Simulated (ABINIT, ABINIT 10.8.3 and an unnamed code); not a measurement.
# Do two plane-wave codes agree on K2NaYF6 (Fm-3m)?

At matched settings, how closely do two programs agree for K2NaYF6 (Fm-3m)?

Main program and level: ABINIT 10.8.3 and the unnamed code; PBEsol and many-body steps on it, plane waves.

**1. Starting point**

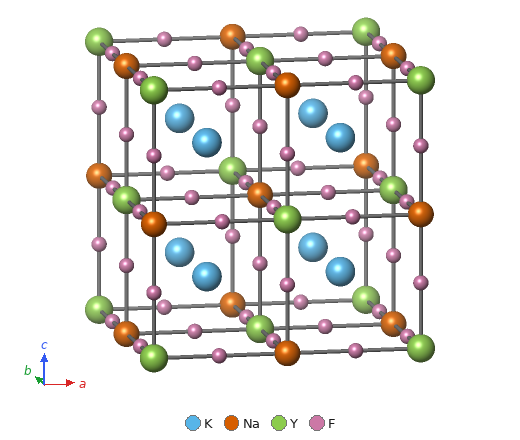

The starting structure, seen slightly off an axis (potassium blue, sodium orange, yttrium green, fluorine pink). This picture shows the conventional cell, with its axes. Some periodic images of atoms are drawn too.

The cell and positions are those that the Materials Project relaxed with its own functionals (PBE, PBE+U or r2SCAN), kept fixed.

**2. Empty states on the mesh, 2×2×2 mesh, 556 bands**

This step: ABINIT 10.8.3; DFT, PBEsol, plane waves, norm-conserving pseudopotentials.

The sums over transitions need many empty states on a uniform mesh; this step solves for them.

run.abi reads:

```
acell 3*1.0 Angstrom
rprim 
  -0.000000000000 4.458286000000 4.458286000000
  4.458286000000 0.000000000000 4.458286000000
  4.458286000000 4.458286000000 0.000000000000
ntypat 4
znucl 19 11 39 9
natom 10
typat 1 1 2 3 4 4 4 4 4 4
xred 
  0.750000000000 0.750000000000 0.750000000000
  0.250000000000 0.250000000000 0.250000000000
  0.500000000000 0.500000000000 0.500000000000
  0.000000000000 -0.000000000000 0.000000000000
  0.755598000000 0.244402000000 0.244402000000
  0.244402000000 0.244402000000 0.755598000000
  0.244402000000 0.755598000000 0.755598000000
  0.244402000000 0.755598000000 0.244402000000
  0.755598000000 0.244402000000 0.755598000000
  0.755598000000 0.755598000000 0.244402000000
pp_dirpath "pseudos"
pseudos "K.upf, Na.upf, Y.upf, F.upf"
ecut 38
ngkpt 2 2 2
nshiftk 1
shiftk 0 0 0
kptopt 1
chksymbreak 0
iscf -2
irdden 1
istwfk *1
nband 556
nbdbuf 50
tolwfr 1e-09
nstep 60
prtvol 0
indata_prefix "in"
outdata_prefix "out"
tmpdata_prefix "tmp"
```

Launch:

```bash
$ OMP_NUM_THREADS=1 mpirun -n 3 abinit run.abi > log
```

Numbers of over 12 decimals in the logs are rounded to 6 here.

What it wrote:

```text
.Version 10.8.3 of ABINIT. v10.8.2 released Aug 2026.

 Symmetries : space group Fm -3 m (#225); Bravais cF (face-center cubic)
[... echo of the input left out ...]
== DATASET  1 ==================================================================
-   mpi_nproc: 3, omp_nthreads: 1 (-1 if OMP is not activated)

--- !DatasetInfo
iteration_state: {dtset: 1, }
dimensions: {natom: 10, nkpt: 3, mband: 556, nsppol: 1, nspinor: 1, nspden: 1, mpw: 13424, }
cutoff_energies: {ecut:  38.0, pawecutdg:  -1.0, }
[...]
3.99839    4.00466    4.01440    4.05336    4.05336    4.05336    4.06966    4.07285
   4.07285    4.07286    4.07507    4.07509    4.11291    4.11302    4.11340    4.11478
   4.13081    4.13139    4.13298    4.17399
 prteigrs : prtvol=0 or 1, do not print more k-points.

== END DATASET(S) ==============================================================
================================================================================

 -outvars: echo values of variables after computation  --------
            nband         556
             nkpt           3
          spgroup         225
 [... the other variables as echoed above ...]

 Calculation completed.
```

The job ended after 9.3 min (3 MPI ranks of Arm Neoverse V2, shared host; peak memory 0.77 GiB; 28 min of CPU time).

This step gave:

* gap: 6.161 eV
* k of the valence top: 0, 0, 0
* k of the conduction bottom: 0, 0, 0
* least direct gap: 6.161 eV
* k points computed: 3
* lowest point of the top converged band, above the valence top: 105.8994 eV

On this mesh the gap is 6.161 eV.

The density comes from a self-consistent run that is not shown.

**3. Screening, 2×2×2 mesh, 230 bands, screening to 141.5 eV**

The RPA dielectric matrix is built and inverted for each q.

This step: RPA screening on PBEsol, plane waves, norm-conserving pseudopotentials.

Edit run.abi of step 2 so:

```diff
@@ -28,10 +28,11 @@
 chksymbreak 0
-iscf -2
-irdden 1
 istwfk *1
-nband 556
-nbdbuf 50
-tolwfr 1e-09
-nstep 60
-prtvol 0
+occopt 1
+irdwfk 1
+optdriver 3
+nband 230
+ecuteps 5.2
+inclvkb 2
+awtr 1
+symchi 1
 indata_prefix "in"
```

Launch:

```bash
$ OMP_NUM_THREADS=1 mpirun -n 4 abinit run.abi > log
```

What it wrote:

```text
.Version 10.8.3 of ABINIT. v10.8.2 released Aug 2026.

 Symmetries : space group Fm -3 m (#225); Bravais cF (face-center cubic)
[... echo of the input left out ...]
== DATASET  1 ==================================================================
-   mpi_nproc: 4, omp_nthreads: 1 (-1 if OMP is not activated)

--- !DatasetInfo
iteration_state: {dtset: 1, }
dimensions: {natom: 10, nkpt: 3, mband: 230, nsppol: 1, nspinor: 1, nspden: 1, mpw: 13424, }
cutoff_energies: {ecut:  38.0, pawecutdg:  -1.0, }
electrons: {nelect:   8.00000000E+01, charge:   0.00000000E+00, occopt:   1.00000000E+00, tsmear:   1.00000000E-02, }

 SCREENING: Calculation of the susceptibility and dielectric matrices

 Based on a program developped by R.W. Godby, V. Olevano, G. Onida, and L. Reining.
 Incorporated in ABINIT by V. Olevano, G.-M. Rignanese, and M. Torrent.
.Using double precision arithmetic ; gwpc =  8

[... cell and pseudopotentials left out ...]
--------------------------------------------------------------------------------

 ==== K-mesh for the wavefunctions ====
 Number of points in the irreducible wedge :     3
[... list of points left out ...]
 Together with 48 symmetry operations and time-reversal symmetry
 yields     8 points in the full Brillouin Zone.

 ==== Q-mesh for the screening function ====
 Number of points in the irreducible wedge :     3
[... list of points left out ...]
 Together with 48 symmetry operations and time-reversal symmetry
 yields     8 points in the full Brillouin Zone.

 setmesh: FFT mesh size selected  =    45x   45x   45
          total number of points  =        91125

 vcoul_init : cutoff-mode = AUXILIARY_FUNCTION
 q-points for optical limit:   1
     1)      0.000010    0.000020    0.000030

- screening: taking advantage of time-reversal symmetry
- Maximum band index for partially occupied states nbvw = 40
- Remaining bands to be divided among processors   nbcw = 190
- Number of bands treated by each node ~47

 Number of electrons calculated from density =   80.0000; Expected =   80.0000
 average of density, n =  0.066890
 r_s =    1.5282
 omega_plasma =   24.9480 [eV]

 calculating chi0 at frequencies [eV] :
  1    0.000000E+00    0.000000E+00
  2    0.000000E+00    2.494798E+01

--------------------------------------------------------------------------------
  q-point number  1        q = ( 0.000000, 0.000000, 0.000000) [r.l.u.]
--------------------------------------------------------------------------------
[... chi0 elements left out ...]
 For q-point:  0.000010 0.000020 0.000030
  dielectric constant =   1.9318
  dielectric constant without local fields =   2.1263

  Average fulfillment of the sum rule on Im[epsilon] for q-point    1 :     51.32  [%]
[... wings left out ...]
  q-point number  2        q = ( 0.500000, 0.000000, 0.000000) [r.l.u.]
--------------------------------------------------------------------------------
[... chi0 elements left out ...]
  Average fulfillment of the sum rule on Im[epsilon] for q-point    2 :     55.42  [%]

 [... 1 further q-points ...]
```

Wall time 1.8 min (4 MPI ranks); peak memory 2.8 GiB.

This step gave:

```yaml
eps_infinity_with_local_fields_on_this_mesh_along_the_program_s_q_direction: 1.932
the_same_without_local_fields: 2.126
plasma_frequency: 24.95 eV
plane_waves_in_the_screening_matrix: 645
```

Local fields lower ε∞ by 9 %. On a Γ-centred mesh this coarse the value itself is usually too large, while a short band sum pulls it down.

**4. ABINIT, norm-conserving, Godby-Needs plasmon pole**

The self-energy is evaluated for the states that the input lists, and the levels follow from it, in one-shot runs by the linearised quasiparticle equation.

This step: G0W0 on PBEsol, plane waves, norm-conserving pseudopotentials.

Edit run.abi of step 3 so:

```diff
@@ -31,8 +31,15 @@
 irdwfk 1
-optdriver 3
+optdriver 4
 nband 230
+gwcalctyp 0
+ecutsigx 38
+symsigma 1
+nkptgw 1
+kptgw 
+  0.0000000000 0.0000000000 0.0000000000
+bdgw 
+  38 44
 ecuteps 5.2
-inclvkb 2
-awtr 1
-symchi 1
+irdscr 1
+ppmodel 1
 indata_prefix "in"
```

What it wrote:

```text
.Version 10.8.3 of ABINIT. v10.8.2 released Aug 2026.

 Symmetries : space group Fm -3 m (#225); Bravais cF (face-center cubic)
[... echo of the input left out ...]
== DATASET  1 ==================================================================
-   mpi_nproc: 4, omp_nthreads: 1 (-1 if OMP is not activated)

--- !DatasetInfo
iteration_state: {dtset: 1, }
dimensions: {natom: 10, nkpt: 3, mband: 230, nsppol: 1, nspinor: 1, nspden: 1, mpw: 13424, }
cutoff_energies: {ecut:  38.0, pawecutdg:  -1.0, }
electrons: {nelect:   8.00000000E+01, charge:   0.00000000E+00, occopt:   1.00000000E+00, tsmear:   1.00000000E-02, }

 SIGMA: Calculation of the GW corrections

 Based on a program developped by R.W. Godby, V. Olevano, G. Onida, and L. Reining.
 Incorporated in ABINIT by V. Olevano, G.-M. Rignanese, and M. Torrent.
.Using double precision arithmetic ; gwpc =  8

[... cell and pseudopotentials left out ...]
--------------------------------------------------------------------------------

 ==== K-mesh for the wavefunctions ====
 Number of points in the irreducible wedge :     3
[... list of points left out ...]
 Together with 48 symmetry operations and time-reversal symmetry
 yields     8 points in the full Brillouin Zone.

 ==== Q-mesh for screening function ====
 Number of points in the irreducible wedge :     3
[... list of points left out ...]
 Together with 48 symmetry operations and time-reversal symmetry
 yields     8 points in the full Brillouin Zone.

 vcoul_init : cutoff-mode = AUXILIARY_FUNCTION
 q-points for optical limit:   1
     1)      0.000010    0.000020    0.000030
 setmesh: FFT mesh size selected  =    72x   72x   72
          total number of points  =       373248

 Number of electrons calculated from density =   80.0000; Expected =   80.0000
 average of density, n =  0.066890
 r_s =    1.5282
 omega_plasma =   24.9480 [eV]

 === KS Band Gaps ===
  >>>> For spin  1
   Minimum direct gap =   6.1610 [eV], located at k-point      :   0.0000  0.0000  0.0000
   Fundamental gap    =   6.1610 [eV], Top of valence bands at :   0.0000  0.0000  0.0000
                                       Bottom of conduction at :   0.0000  0.0000  0.0000
 SIGMA fundamental parameters:
 PLASMON POLE MODEL  1
 number of plane-waves for SigmaX                13371
 number of plane-waves for SigmaC and W            645
 number of plane-waves for wavefunctions         13371
 number of bands                                   230
 number of independent spin polarizations            1
 number of spinorial components                      1
 number of k-points in IBZ                           3
 number of q-points in IBZ                           3
 number of symmetry operations                      48
 number of k-points in BZ                            8
 number of q-points in BZ                            8
 number of frequencies for dSigma/dE                 9
 frequency step for dSigma/dE [eV]                0.25
 number of omega for Sigma on real axis              0
 max omega for Sigma on real axis  [eV]           0.00
 zcut for avoiding poles [eV]                     0.10

 EPSILON^-1 parameters (SCR file):
 dimension of the eps^-1 matrix on file            645
 dimension of the eps^-1 matrix used               645
 number of plane-waves for wavefunctions         13371
 number of bands                                   230
 number of q-points in IBZ                           3
 number of frequencies                               2
 number of real frequencies                          1
 number of imag frequencies                          1

 matrix elements of self-energy operator (all in [eV])

 Perturbative Calculation

--- !SelfEnergy_ee
iteration_state: {dtset: 1, }
kpoint     : [   0.000,    0.000,    0.000, ]
spin       : 1
KS_gap     :    6.161
QP_gap     :    9.536
Delta_QP_KS:    3.375
data: !SigmaeeData |
     Band     E0 <VxcDFT>   SigX SigC(E0)      Z dSigC/dE  Sig(E)    E-E0       E
       38  -0.772 -22.132 -29.441   4.973   0.808  -0.238 -24.018  -1.887  -2.658
       39  -0.772 -22.132 -29.441   4.973   0.808  -0.238 -24.018  -1.887  -2.658
       40  -0.772 -22.132 -29.441   4.973   0.808  -0.238 -24.018  -1.887  -2.658
       41   5.389  -8.175  -3.998  -2.527   0.902  -0.109  -6.687   1.488   6.877
       42   7.505 -13.709  -7.709  -2.779   0.876  -0.142 -10.888   2.821  10.326
       43   7.505 -13.709  -7.709  -2.779   0.876  -0.142 -10.888   2.821  10.326
       44   7.505 -13.709  -7.709  -2.779   0.876  -0.142 -10.888   2.821  10.326

== END DATASET(S) ==============================================================
================================================================================

 -outvars: echo values of variables after computation  --------
           etotal      0.0000000000E+00
            nband         230
             nkpt           3
          spgroup         225
 [... the other variables as echoed above ...]

 Calculation completed.
```

Run time: 25 s. Hardware: 4 MPI ranks; peak memory 2.2 GiB.

Numbers from this step:

- G0W0 gap on the points computed: 9.535 eV
- starting gap on the mesh: 6.161 eV
- k of the valence top: 0, 0, 0
- k of the conduction bottom: 0, 0, 0
- Z at the valence top: 0.808
- Z at the conduction bottom: 0.902
- least direct G0W0 gap on the computed points: 9.535 eV

The gap on the mesh goes from 6.16 eV to 9.54 eV, a correction of +3.37 eV.

**5. Screening, 2×2×2 mesh, 230 bands, screening to 141.5 eV**

This step: RPA screening on PBEsol, plane waves, norm-conserving pseudopotentials.

Edit run.abi of step 4 so:

```diff
@@ -31,15 +31,14 @@
 irdwfk 1
-optdriver 4
+optdriver 3
 nband 230
-gwcalctyp 0
-ecutsigx 38
-symsigma 1
-nkptgw 1
-kptgw 
-  0.0000000000 0.0000000000 0.0000000000
-bdgw 
-  38 44
 ecuteps 5.2
-irdscr 1
-ppmodel 1
+inclvkb 2
+awtr 1
+symchi 1
+gwcalctyp 2
+nfreqre 16
+freqremax 40 eV
+nfreqim 8
+spmeth 1
+nomegasf 120
 indata_prefix "in"
```

What it wrote:

```text
.Version 10.8.3 of ABINIT. v10.8.2 released Aug 2026.

 Symmetries : space group Fm -3 m (#225); Bravais cF (face-center cubic)
[... echo of the input left out ...]
== DATASET  1 ==================================================================
-   mpi_nproc: 4, omp_nthreads: 1 (-1 if OMP is not activated)

--- !DatasetInfo
iteration_state: {dtset: 1, }
dimensions: {natom: 10, nkpt: 3, mband: 230, nsppol: 1, nspinor: 1, nspden: 1, mpw: 13424, }
cutoff_energies: {ecut:  38.0, pawecutdg:  -1.0, }
electrons: {nelect:   8.00000000E+01, charge:   0.00000000E+00, occopt:   1.00000000E+00, tsmear:   1.00000000E-02, }

 SCREENING: Calculation of the susceptibility and dielectric matrices

 Based on a program developped by R.W. Godby, V. Olevano, G. Onida, and L. Reining.
 Incorporated in ABINIT by V. Olevano, G.-M. Rignanese, and M. Torrent.
.Using double precision arithmetic ; gwpc =  8

[... cell and pseudopotentials left out ...]
--------------------------------------------------------------------------------

 ==== K-mesh for the wavefunctions ====
 Number of points in the irreducible wedge :     3
[... list of points left out ...]
 Together with 48 symmetry operations and time-reversal symmetry
 yields     8 points in the full Brillouin Zone.

 ==== Q-mesh for the screening function ====
 Number of points in the irreducible wedge :     3
[... list of points left out ...]
 Together with 48 symmetry operations and time-reversal symmetry
 yields     8 points in the full Brillouin Zone.

 setmesh: FFT mesh size selected  =    45x   45x   45
          total number of points  =        91125

 vcoul_init : cutoff-mode = AUXILIARY_FUNCTION
 q-points for optical limit:   1
     1)      0.000010    0.000020    0.000030

- screening: taking advantage of time-reversal symmetry
- Maximum band index for partially occupied states nbvw = 40
- Remaining bands to be divided among processors   nbcw = 190
- Number of bands treated by each node ~47

 Number of electrons calculated from density =   80.0000; Expected =   80.0000
 average of density, n =  0.066890
 r_s =    1.5282
 omega_plasma =   24.9480 [eV]

 calculating chi0 at frequencies [eV] :
  1    0.000000E+00    0.000000E+00
  2    2.666667E+00    0.000000E+00
  3    5.333333E+00    0.000000E+00
[...]
23    0.000000E+00    6.353817E+01
 24    0.000000E+00    8.946243E+01

--------------------------------------------------------------------------------
  q-point number  1        q = ( 0.000000, 0.000000, 0.000000) [r.l.u.]
--------------------------------------------------------------------------------
[... chi0 elements left out ...]
  [... further frequencies ...]

 No. of calculated frequencies >  15, stop printing
 For q-point:  0.000010 0.000020 0.000030
  dielectric constant =   1.9332
  dielectric constant without local fields =   2.1281

  Average fulfillment of the sum rule on Im[epsilon] for q-point    1 :     51.32  [%]
[... wings left out ...]
  q-point number  2        q = ( 0.500000, 0.000000, 0.000000) [r.l.u.]
--------------------------------------------------------------------------------
[... chi0 elements left out ...]
  [... further frequencies ...]

 No. of calculated frequencies >  15, stop printing
  Average fulfillment of the sum rule on Im[epsilon] for q-point    2 :     55.42  [%]

 [... 1 further q-points ...]
```

Run time: 2.6 min. Hardware: 4 MPI ranks; peak memory 5.2 GiB.

This step gave:

```
ε∞ with local fields, on this mesh, along the program's q direction : 1.933
the same without local fields                                       : 2.128
plasma frequency                                                    : 24.95 eV
plane waves in the screening matrix                                 : 645
```

[end of part 1 of 2]

[Paths, hosts, dates, memory and timing lines, banners, echoed tables and standing remarks are left out of the program output.]

[Logs are printed without paths, hosts, clocks, repeated set-up lines and the standing remarks that a program may print on its own settings, such as how far it seeks lower states.]

[Runs of the session that timed out or met a known fault of the program may be left out.]

[Hosts, paths, dates, database ids (printed as entryN), source tags and the programs' standing remarks are cut or masked in the printed files.]

[G0W0 gaps are taken among the corrected bands and points alone; a level outside them can change the order at an edge.]

[Where the unnamed code stands beside ABINIT at settings called matched, ABINIT's density can come from a denser mesh and the files from another edition; pairs whose starting gaps differed by over 0.03 eV were left out, so agreement reads better than it is.]
